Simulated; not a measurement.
**SiO₃ (singlet): PBE, r2SCAN, PBE0, B3LYP, wB97M-V, B2PLYP, RPA-PBE over vertical spin and charge gaps, cc-pVDZ**

How well do these functionals follow the top wave-function level for SiO₃ (singlet) over vertical spin and charge gaps?

The runs use an electronic-structure code, Gaussian basis; cc-pVDZ, all electrons in the functionals, frozen cores in the correlation of double hybrids and RPA.

To be run: PBE, r2SCAN, PBE0, B3LYP, wB97M-V, B2PLYP, RPA-PBE, at charge 0, singlet; charge 0, triplet; charge 1, doublet.

5 further runs of the same task are left out: 1 that didn't finish, 4 set aside as unsound or not needed.

## Step 1: The geometry

The geometry is a PBE0/def2-TZVP stationary point (not a proven minimum).

4 atoms, charge 0, spin multiplicity 1.

Atoms are counted from 1 here; the program's logs count them from 0.

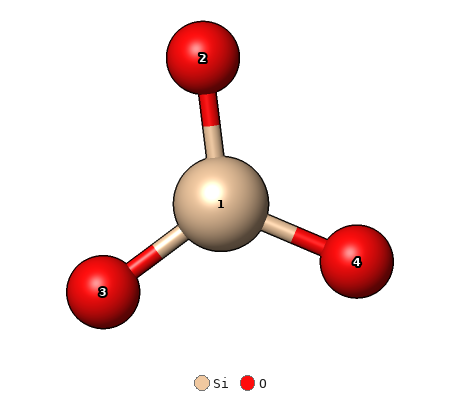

The geometry (silicon light orange, oxygen red); atoms are numbered from 1 in the order of the file.

Geometry (Å):

```xyz
4
charge 0, multiplicity 1
Si    0.00000    0.00000    0.00000
O     1.55320    0.00880    0.00040
O    -0.78422    1.34071   -0.00290
O    -0.76898   -1.34950    0.00250
```

No dispersion term is added; wB97M-V holds VV10 nonlocal correlation. B3LYP takes the VWN-RPA correlation.

The geometry shown and the zero of energy belong to the point charge 0, singlet. The yardstick, UCCSD(T), and other wave-function levels (R restricted, U unrestricted, valence and pair active spaces) come from earlier runs.

## Step 2: PBE, charge 0, singlet

Contents of in.yaml:

```yaml
crystal:
  periodic: [false, false, false]
  atoms:
    - {symbol: Si, position_ang: [0.000000, 0.000000, 0.000000]}
    - {symbol: O, position_ang: [1.553195, 0.008798, 0.000400]}
    - {symbol: O, position_ang: [-0.784216, 1.340705, -0.002900]}
    - {symbol: O, position_ang: [-0.768979, -1.349503, 0.002500]}
basis:
  gaussian: {orbitals: cc-pVDZ}
magnetization: {spin_polarized: true, initial_magnetization: 0}
hamiltonian: {xc: {name: PBE}}
output: {orbitals: {seedname: orbitals}}
```

The run is started by

```
> dft run in.yaml --threads 1 --pin off --events-out ev --progress --plain --max-ram 4096MiB --backend cpu
```

The program printed:

```text
Functional definition: PBE
  name "PBE"
  cite "Perdew, Burke & Ernzerhof, Phys. Rev. Lett. 77, 3865 (1996) doi:10.1103/PhysRevLett.77.3865"
  parent pbe
  parameter kappa = 0.804
  parameter beta = 0.06672455060314922
  exchange = pbe_x(kappa = kappa, mu = beta*pi^2/3)
  correlation = pbe_c(beta = beta)
643 factors; their error is unknown
mean field evaluation 1: about -13999.2051 eV, gradient 4.2e1 eV
mean field evaluation 2: about -13981.7201 eV, gradient 7.9e1 eV
mean field evaluation 4: about -14004.1188 eV, gradient 1.8e1 eV
mean field evaluation 8: about -14005.6688 eV, gradient 4.5e-1 eV
mean field evaluation 16: about -14005.6302 eV, gradient 7.4e-5 eV
mean field evaluation 32: about -14005.7883 eV, gradient 2.4e-1 eV
mean field evaluation 64: about -14005.6843 eV, gradient 2.2e0 eV
mean field evaluation 96: about -14005.7918 eV, gradient 7.4e-2 eV
mean field evaluation 128: about -14005.7906 eV, gradient 7.8e-7 eV
mean field evaluation 160: about -14005.7915 eV, gradient 8.9e-2 eV
mean field evaluation 192: about -14002.2221 eV, gradient 1.0e-4 eV
mean field evaluation 224: about -14005.5027 eV, gradient 5.4e-1 eV
mean field evaluation 256: about -14002.5903 eV, gradient 3.5e0 eV
mean field evaluation 288: about -14002.3489 eV, gradient 1.8e1 eV
mean field evaluation 320: about -14004.1005 eV, gradient 5.2e0 eV
mean field evaluation 352: about -14004.8665 eV, gradient 3.3e0 eV
mean field -14005.79271195 eV, -514.7033886970 hartree, gradient 7.0e-6 eV, S^2 0.647239; 27 other end points of the search recorded, 0 dependent functions left out
reference -14005.79273741 eV, -514.7033896325 hartree; 19, 19 occupied and 41, 41 virtual orbitals, 643 factors
Total energy: -14005.79273741 eV, -514.7033896325 hartree
```

It took 28 s on 1 thread of AMD EPYC 7R13, shared host.

From the report: ⟨S²⟩ of the determinant 0.647 (pure singlet: 0.00). The determinant is far from a pure spin state, so its energy mixes those of several spin states (harmless only where they are near-degenerate, as at dissociation).

## Step 3: PBE, charge 0, triplet

in.yaml, as its differences from that of step 2:

```diff
@@ -9,3 +9,3 @@
   gaussian: {orbitals: cc-pVDZ}
-magnetization: {spin_polarized: true, initial_magnetization: 0}
+magnetization: {spin_polarized: true, initial_magnetization: 2}
 hamiltonian: {xc: {name: PBE}}
```

Same command.

The program printed, shortened:

```text
Functional definition: PBE
  name "PBE"
  cite "Perdew, Burke & Ernzerhof, Phys. Rev. Lett. 77, 3865 (1996) doi:10.1103/PhysRevLett.77.3865"
  parent pbe
[...]
643 factors; their error is unknown
[...]
mean field -14005.64818486 eV, -514.6980774244 hartree, gradient 6.7e-6 eV, S^2 2.013798; 20 other end points of the search recorded, 0 dependent functions left out
reference -14005.64821083 eV, -514.6980783787 hartree; 20, 18 occupied and 40, 42 virtual orbitals, 643 factors
Total energy: -14005.64821083 eV, -514.6980783787 hartree
```

Run time: 24 s. Hardware: 1 thread of AMD EPYC 7R13, shared host.

From the report: ⟨S²⟩ of the determinant 2.014 (pure triplet: 2.00).

From charge 0, singlet: +13.9 kJ/mol.

## Step 4: PBE, charge 1, doublet

in.yaml, as its differences from that of step 3:

```diff
@@ -9,3 +9,4 @@
   gaussian: {orbitals: cc-pVDZ}
-magnetization: {spin_polarized: true, initial_magnetization: 2}
+total_charge: 1
+magnetization: {spin_polarized: true, initial_magnetization: 1}
 hamiltonian: {xc: {name: PBE}}
```

The command is unchanged.

The program printed, shortened:

```text
Functional definition: PBE
  name "PBE"
  cite "Perdew, Burke & Ernzerhof, Phys. Rev. Lett. 77, 3865 (1996) doi:10.1103/PhysRevLett.77.3865"
  parent pbe
[...]
643 factors; their error is unknown
[...]
mean field -13993.59569835 eV, -514.2551567147 hartree, gradient 4.9e-6 eV, S^2 1.591783; 32 other end points of the search recorded, 0 dependent functions left out
reference -13993.59572140 eV, -514.2551575615 hartree; 19, 18 occupied and 41, 42 virtual orbitals, 643 factors
Total energy: -13993.59572140 eV, -514.2551575615 hartree
```

It took 32 s on 1 thread of AMD EPYC 7R13, shared host.

From the report: ⟨S²⟩ of the determinant 1.592 (pure doublet: 0.75). The determinant is far from a pure spin state, so its energy mixes those of several spin states (harmless only where they are near-degenerate, as at dissociation).

From charge 0, singlet: +1176.8 kJ/mol.

## Step 5: r2SCAN, charge 0, singlet

in.yaml, as its differences from that of step 4:

```diff
@@ -9,5 +9,3 @@
   gaussian: {orbitals: cc-pVDZ}
-total_charge: 1
-magnetization: {spin_polarized: true, initial_magnetization: 1}
-hamiltonian: {xc: {name: PBE}}
-output: {orbitals: {seedname: orbitals}}
+magnetization: {spin_polarized: true, initial_magnetization: 0}
+hamiltonian: {xc: {name: r2SCAN}}
```

The command is unchanged.

The program printed, shortened:

```text
Functional definition: r2SCAN
  name "r2SCAN"
  cite "Furness, Kaplan, Ning, Perdew & Sun, J. Phys. Chem. Lett. 11, 8208 (2020) doi:10.1021/acs.jpclett.0c02405"
  cite "Furness, Kaplan, Ning, Perdew & Sun, J. Phys. Chem. Lett. 11, 9248 (2020) doi:10.1021/acs.jpclett.0c03077"
  parent r2scan
[...]
643 factors; their error is unknown
[...]
mean field -14012.38010544 eV, -514.9454709426 hartree, gradient 6.5e-6 eV, S^2 0.833157; 26 other end points of the search recorded, 0 dependent functions left out
reference -14012.38011352 eV, -514.9454712396 hartree; 19, 19 occupied and 41, 41 virtual orbitals, 643 factors
Total energy: -14012.38011352 eV, -514.9454712396 hartree
```

Wall time 70 s (1 thread of AMD EPYC 7R13, shared host).

From the report: ⟨S²⟩ of the determinant 0.833 (pure singlet: 0.00). The determinant is far from a pure spin state, so its energy mixes those of several spin states (harmless only where they are near-degenerate, as at dissociation).

## Step 6: r2SCAN, charge 0, triplet

in.yaml, as its differences from that of step 5:

```diff
@@ -9,3 +9,3 @@
   gaussian: {orbitals: cc-pVDZ}
-magnetization: {spin_polarized: true, initial_magnetization: 0}
+magnetization: {spin_polarized: true, initial_magnetization: 2}
 hamiltonian: {xc: {name: r2SCAN}}
```

Same command.

The program printed, shortened:

```text
Functional definition: r2SCAN
  name "r2SCAN"
  cite "Furness, Kaplan, Ning, Perdew & Sun, J. Phys. Chem. Lett. 11, 8208 (2020) doi:10.1021/acs.jpclett.0c02405"
  cite "Furness, Kaplan, Ning, Perdew & Sun, J. Phys. Chem. Lett. 11, 9248 (2020) doi:10.1021/acs.jpclett.0c03077"
  parent r2scan
[...]
643 factors; their error is unknown
[...]
mean field -14012.20943977 eV, -514.9391990949 hartree, gradient 1.1e-6 eV, S^2 2.026376; 28 other end points of the search recorded, 0 dependent functions left out
reference -14012.20944797 eV, -514.9391993961 hartree; 20, 18 occupied and 40, 42 virtual orbitals, 643 factors
Total energy: -14012.20944797 eV, -514.9391993961 hartree
```

Wall time 2 min (1 thread of AMD EPYC 7R13, shared host).

From the report: ⟨S²⟩ of the determinant 2.026 (pure triplet: 2.00).

From charge 0, singlet: +16.5 kJ/mol.

## Step 7: r2SCAN, charge 1, doublet

in.yaml, as its differences from that of step 6:

```diff
@@ -9,3 +9,5 @@
   gaussian: {orbitals: cc-pVDZ}
-magnetization: {spin_polarized: true, initial_magnetization: 2}
+total_charge: 1
+magnetization: {spin_polarized: true, initial_magnetization: 1}
 hamiltonian: {xc: {name: r2SCAN}}
+output: {forces: true}
```

The command is unchanged.

The program printed, shortened:

```text
Functional definition: r2SCAN
  name "r2SCAN"
  cite "Furness, Kaplan, Ning, Perdew & Sun, J. Phys. Chem. Lett. 11, 8208 (2020) doi:10.1021/acs.jpclett.0c02405"
  cite "Furness, Kaplan, Ning, Perdew & Sun, J. Phys. Chem. Lett. 11, 9248 (2020) doi:10.1021/acs.jpclett.0c03077"
  parent r2scan
[...]
643 factors; their error is unknown
[...]
mean field -14000.34821062 eV, -514.5033069635 hartree, gradient 2.2e-6 eV, S^2 1.701559; 34 other end points of the search recorded, 0 dependent functions left out
[...]
reference -14000.34821782 eV, -514.5033072280 hartree; 19, 18 occupied and 41, 42 virtual orbitals, 643 factors
Total energy: -14000.34821782 eV, -514.5033072280 hartree
Atom 0 at     0.000000     0.000000     0.000000 Å, force     0.229035     0.001297     0.000059 eV/Å
Atom 1 at     1.553195     0.008798     0.000400 Å, force     4.287011     0.024283     0.001104 eV/Å
Atom 2 at    -0.784216     1.340705    -0.002900 Å, force    -2.279278     3.739944    -0.008114 eV/Å
Atom 3 at    -0.768979    -1.349503     0.002500 Å, force    -2.236768    -3.765525     0.006951 eV/Å
Dipole moment:    -0.015648    -0.000089    -0.000004 e Å
```

It took 82 s on 1 thread of AMD EPYC 7R13, shared host.

From the report: ⟨S²⟩ of the determinant 1.702 (pure doublet: 0.75). The determinant is far from a pure spin state, so its energy mixes those of several spin states (harmless only where they are near-degenerate, as at dissociation).

From charge 0, singlet: +1160.9 kJ/mol.

## Step 8: PBE0, charge 0, singlet

in.yaml, as its differences from that of step 7:

```diff
@@ -9,5 +9,4 @@
   gaussian: {orbitals: cc-pVDZ}
-total_charge: 1
-magnetization: {spin_polarized: true, initial_magnetization: 1}
-hamiltonian: {xc: {name: r2SCAN}}
-output: {forces: true}
+magnetization: {spin_polarized: true, initial_magnetization: 0}
+hamiltonian: {xc: {name: PBE0}}
+output: {orbitals: {seedname: orbitals}}
```

Same command.

The program printed, shortened:

```text
Functional definition: PBE0
  name "PBE0"
  cite "Adamo & Barone, J. Chem. Phys. 110, 6158 (1999) doi:10.1063/1.478522"
  cite "Perdew, Burke & Ernzerhof, Phys. Rev. Lett. 77, 3865 (1996) doi:10.1103/PhysRevLett.77.3865"
  parent pbe
[...]
569 factors; integrals over basis functions are off by at most 3.3e-4 eV
[...]
mean field -14005.74058861 eV, -514.7014731994 hartree, gradient 8.9e-6 eV, S^2 0.910632; 11 other end points of the search recorded, 0 dependent functions left out
reference -14005.74060727 eV, -514.7014738852 hartree; 19, 19 occupied and 41, 41 virtual orbitals, 569 factors
Total energy: -14005.74060727 eV, -514.7014738852 hartree
```

Wall time 14 s (1 thread of AMD EPYC 7R13, shared host).

From the report: ⟨S²⟩ of the determinant 0.911 (pure singlet: 0.00). The determinant is far from a pure spin state, so its energy mixes those of several spin states (harmless only where they are near-degenerate, as at dissociation).

Orbitals, density, ELF and potential are computed afterwards from the orbital file.

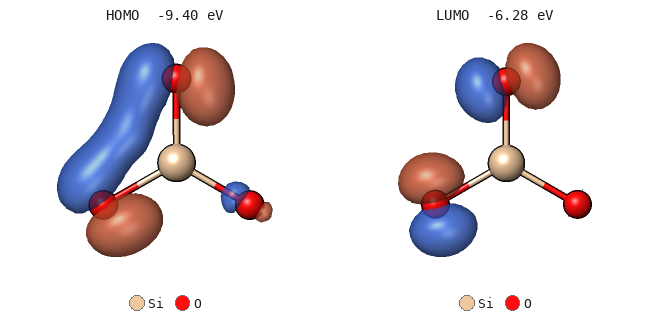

PBE0/cc-pVDZ orbitals (alpha spin) near the gap, drawn at the value that encloses 70 % of each; the two colours are the two signs.

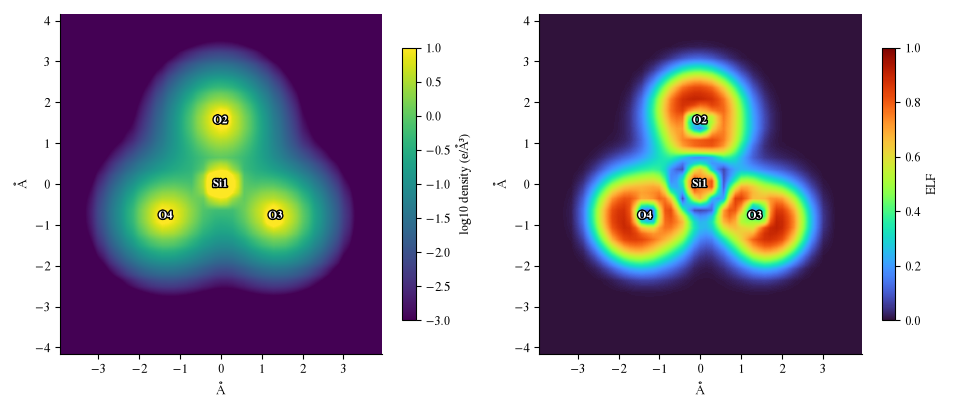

Density (left) and ELF (right) in a plane through or near 4 of the atoms.

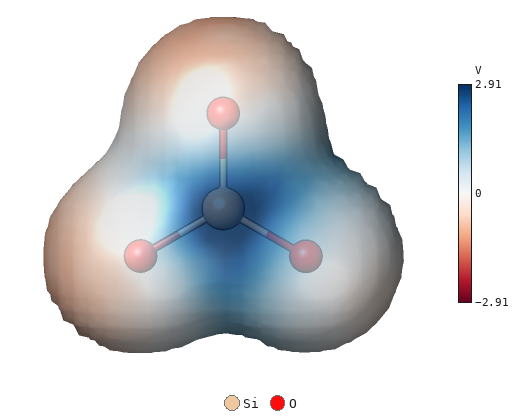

Electrostatic potential on the surface of density 0.002 e/bohr³; red is low, blue high. It runs from -0.97 V near O4 to 2.91 V near Si1.

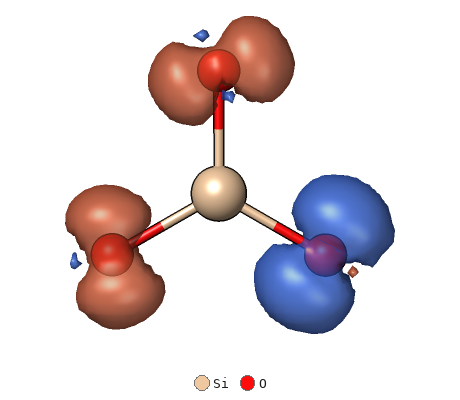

Spin density at ±0.08 e/Å³ (alpha excess blue, beta excess red).

## Step 9: PBE0, charge 0, triplet

in.yaml, as its differences from that of step 8:

```diff
@@ -9,3 +9,3 @@
   gaussian: {orbitals: cc-pVDZ}
-magnetization: {spin_polarized: true, initial_magnetization: 0}
+magnetization: {spin_polarized: true, initial_magnetization: 2}
 hamiltonian: {xc: {name: PBE0}}
```

Same command.

The program printed, shortened:

```text
Functional definition: PBE0
  name "PBE0"
  cite "Adamo & Barone, J. Chem. Phys. 110, 6158 (1999) doi:10.1063/1.478522"
  cite "Perdew, Burke & Ernzerhof, Phys. Rev. Lett. 77, 3865 (1996) doi:10.1103/PhysRevLett.77.3865"
  parent pbe
[...]
569 factors; integrals over basis functions are off by at most 3.3e-4 eV
[...]
mean field -14005.58517832 eV, -514.6957619766 hartree, gradient 2.0e-6 eV, S^2 2.043155; 8 other end points of the search recorded, 0 dependent functions left out
reference -14005.58519760 eV, -514.6957626850 hartree; 20, 18 occupied and 40, 42 virtual orbitals, 569 factors
Total energy: -14005.58519760 eV, -514.6957626850 hartree
```

It took 47 s on 1 thread of AMD EPYC 7R13, shared host.

From the report: ⟨S²⟩ of the determinant 2.043 (pure triplet: 2.00).

From charge 0, singlet: +15.0 kJ/mol.

## Step 10: PBE0, charge 1, doublet

in.yaml, as its differences from that of step 9:

```diff
@@ -9,4 +9,5 @@
   gaussian: {orbitals: cc-pVDZ}
-magnetization: {spin_polarized: true, initial_magnetization: 2}
+total_charge: 1
+magnetization: {spin_polarized: true, initial_magnetization: 1}
 hamiltonian: {xc: {name: PBE0}}
-output: {orbitals: {seedname: orbitals}}
+output: {forces: true, orbitals: {seedname: orbitals}}
```

Launched as before.

The program printed, shortened:

```text
Functional definition: PBE0
  name "PBE0"
  cite "Adamo & Barone, J. Chem. Phys. 110, 6158 (1999) doi:10.1063/1.478522"
  cite "Perdew, Burke & Ernzerhof, Phys. Rev. Lett. 77, 3865 (1996) doi:10.1103/PhysRevLett.77.3865"
  parent pbe
[...]
569 factors; integrals over basis functions are off by at most 3.3e-4 eV
[...]
mean field -13993.95964039 eV, -514.2685313376 hartree, gradient 5.6e-6 eV, S^2 1.716961; 17 other end points of the search recorded, 0 dependent functions left out
[...]
reference -13993.95965707 eV, -514.2685319508 hartree; 19, 18 occupied and 41, 42 virtual orbitals, 569 factors
WARN: the results are in doubt because the forces break the atoms' symmetry
Total energy: -13993.95965707 eV, -514.2685319508 hartree
Atom 0 at     0.000000     0.000000     0.000000 Å, force    -0.029972    -0.052188     0.000102 eV/Å
Atom 1 at     1.553195     0.008798     0.000400 Å, force     4.454110     0.005605     0.001185 eV/Å
Atom 2 at    -0.784216     1.340705    -0.002900 Å, force    -2.265668     3.834597    -0.008303 eV/Å
Atom 3 at    -0.768979    -1.349503     0.002500 Å, force    -2.158471    -3.788014     0.007016 eV/Å
Dipole moment:     0.003859     0.006771    -0.000012 e Å
In doubt: the forces break the atoms' symmetry
```

Run time: 26 s. Hardware: 1 thread of AMD EPYC 7R13, shared host.

From the report: ⟨S²⟩ of the determinant 1.717 (pure doublet: 0.75). The determinant is far from a pure spin state, so its energy mixes those of several spin states (harmless only where they are near-degenerate, as at dissociation). The program marks this result as in doubt; its last lines say why.

From charge 0, singlet: +1136.7 kJ/mol.

## Step 11: B3LYP, charge 0, singlet

in.yaml, as its differences from that of step 10:

```diff
@@ -9,5 +9,3 @@
   gaussian: {orbitals: cc-pVDZ}
-total_charge: 1
-magnetization: {spin_polarized: true, initial_magnetization: 1}
-hamiltonian: {xc: {name: PBE0}}
-output: {forces: true, orbitals: {seedname: orbitals}}
+magnetization: {spin_polarized: true, initial_magnetization: 0}
+hamiltonian: {xc: {name: B3LYP}}
```

Launched as before.

The program printed, shortened:

```text
Functional definition: B3LYP
  name "B3LYP"
  cite "Stephens, Devlin, Chabalowski & Frisch, J. Phys. Chem. 98, 11623 (1994) doi:10.1021/j100096a001"
  cite "Becke, Phys. Rev. A 38, 3098 (1988) doi:10.1103/PhysRevA.38.3098"
  cite "Lee, Yang & Parr, Phys. Rev. B 37, 785 (1988) doi:10.1103/PhysRevB.37.785"
  cite "Vosko, Wilk & Nusair, Can. J. Phys. 58, 1200 (1980) doi:10.1139/p80-159"
[...]
569 factors; integrals over basis functions are off by at most 3.3e-4 eV
[...]
mean field -14016.02773715 eV, -515.0795189355 hartree, gradient 3.6e-6 eV, S^2 0.866372; 9 other end points of the search recorded, 0 dependent functions left out
reference -14016.02790712 eV, -515.0795251818 hartree; 19, 19 occupied and 41, 41 virtual orbitals, 569 factors
Total energy: -14016.02790712 eV, -515.0795251818 hartree
```

It took 14 s on 1 thread of AMD EPYC 7R13, shared host.

From the report: ⟨S²⟩ of the determinant 0.866 (pure singlet: 0.00). The determinant is far from a pure spin state, so its energy mixes those of several spin states (harmless only where they are near-degenerate, as at dissociation).

## Step 12: B3LYP, charge 0, triplet

in.yaml, as its differences from that of step 11:

```diff
@@ -9,3 +9,3 @@
   gaussian: {orbitals: cc-pVDZ}
-magnetization: {spin_polarized: true, initial_magnetization: 0}
+magnetization: {spin_polarized: true, initial_magnetization: 2}
 hamiltonian: {xc: {name: B3LYP}}
```

Launched as before.

The program printed, shortened:

```text
Functional definition: B3LYP
  name "B3LYP"
  cite "Stephens, Devlin, Chabalowski & Frisch, J. Phys. Chem. 98, 11623 (1994) doi:10.1021/j100096a001"
  cite "Becke, Phys. Rev. A 38, 3098 (1988) doi:10.1103/PhysRevA.38.3098"
  cite "Lee, Yang & Parr, Phys. Rev. B 37, 785 (1988) doi:10.1103/PhysRevB.37.785"
  cite "Vosko, Wilk & Nusair, Can. J. Phys. 58, 1200 (1980) doi:10.1139/p80-159"
[...]
569 factors; integrals over basis functions are off by at most 3.3e-4 eV
[...]
mean field -14015.88056133 eV, -515.0741103237 hartree, gradient 2.9e-6 eV, S^2 2.032650; 14 other end points of the search recorded, 0 dependent functions left out
reference -14015.88073299 eV, -515.0741166323 hartree; 20, 18 occupied and 40, 42 virtual orbitals, 569 factors
Total energy: -14015.88073299 eV, -515.0741166323 hartree
```

Wall time 33 s (1 thread of AMD EPYC 7R13, shared host).

From the report: ⟨S²⟩ of the determinant 2.033 (pure triplet: 2.00).

From charge 0, singlet: +14.2 kJ/mol.

## Step 13: B3LYP, charge 1, doublet

in.yaml, as its differences from that of step 12:

```diff
@@ -9,3 +9,4 @@
   gaussian: {orbitals: cc-pVDZ}
-magnetization: {spin_polarized: true, initial_magnetization: 2}
+total_charge: 1
+magnetization: {spin_polarized: true, initial_magnetization: 1}
 hamiltonian: {xc: {name: B3LYP}}
```

Launched as before.

The program printed, shortened:

```text
Functional definition: B3LYP
  name "B3LYP"
  cite "Stephens, Devlin, Chabalowski & Frisch, J. Phys. Chem. 98, 11623 (1994) doi:10.1021/j100096a001"
  cite "Becke, Phys. Rev. A 38, 3098 (1988) doi:10.1103/PhysRevA.38.3098"
  cite "Lee, Yang & Parr, Phys. Rev. B 37, 785 (1988) doi:10.1103/PhysRevB.37.785"
  cite "Vosko, Wilk & Nusair, Can. J. Phys. 58, 1200 (1980) doi:10.1139/p80-159"
[...]
569 factors; integrals over basis functions are off by at most 3.3e-4 eV
[...]
mean field -14004.08143860 eV, -514.6405005611 hartree, gradient 2.0e-6 eV, S^2 1.706263; 18 other end points of the search recorded, 0 dependent functions left out
reference -14004.08159327 eV, -514.6405062452 hartree; 19, 18 occupied and 41, 42 virtual orbitals, 569 factors
Total energy: -14004.08159327 eV, -514.6405062452 hartree
```

Wall time 25 s (1 thread of AMD EPYC 7R13, shared host).

From the report: ⟨S²⟩ of the determinant 1.706 (pure doublet: 0.75). The determinant is far from a pure spin state, so its energy mixes those of several spin states (harmless only where they are near-degenerate, as at dissociation).

From charge 0, singlet: +1152.6 kJ/mol.

## Step 14: wB97M-V, charge 0, singlet

in.yaml, as its differences from that of step 13:

```diff
@@ -9,4 +9,4 @@
   gaussian: {orbitals: cc-pVDZ}
-total_charge: 1
-magnetization: {spin_polarized: true, initial_magnetization: 1}
-hamiltonian: {xc: {name: B3LYP}}
+magnetization: {spin_polarized: true, initial_magnetization: 0}
+hamiltonian: {xc: {name: wB97M-V}}
+output: {orbitals: {seedname: orbitals}}
```

The command is unchanged.

The program printed, shortened:

```text
Functional definition: wB97M-V
  name "wB97M-V"
  cite "Mardirossian & Head-Gordon, J. Chem. Phys. 144, 214110 (2016) doi:10.1063/1.4952647"
  cite "Becke, J. Chem. Phys. 107, 8554 (1997) doi:10.1063/1.475007"
  cite "Vydrov & Van Voorhis, J. Chem. Phys. 133, 244103 (2010) doi:10.1063/1.3521275"
  # Of w^i u^j: cxij and so on, Table III.
[...]
  gx(w, u) = 1 - cx + cx01*u + cx10*w
  gss(w, u) = css00 + css04*u^4 + css10*w + css20*w^2 + css43*w^4*u^3
  gos(w, u) = cos00 + cos10*w + (cos20 + cos21*u)*w^2 + (cos60 + cos61*u)*w^6
[...]
      + integral(e_c_pw_mod_opposite_spin*gos(b97_w_opposite, b97_u_opposite)) + vv10(b, c)
569 factors; integrals over basis functions are off by at most 3.3e-4 eV
138 factors; integrals over basis functions are off by at most 3.0e-6 eV
[...]
mean field -14013.43394218 eV, -514.9841987284 hartree, gradient 5.6e-6 eV, S^2 0.925720; 11 other end points of the search recorded, 0 dependent functions left out
reference -14013.43397223 eV, -514.9841998329 hartree; 19, 19 occupied and 41, 41 virtual orbitals, 569 factors
Total energy: -14013.43397223 eV, -514.9841998329 hartree
```

Run time: 44 s. Hardware: 1 thread of AMD EPYC 7R13, shared host; peak memory 0.28 GiB.

From the report: ⟨S²⟩ of the determinant 0.926 (pure singlet: 0.00). The determinant is far from a pure spin state, so its energy mixes those of several spin states (harmless only where they are near-degenerate, as at dissociation).

[end of part 1 of 2]
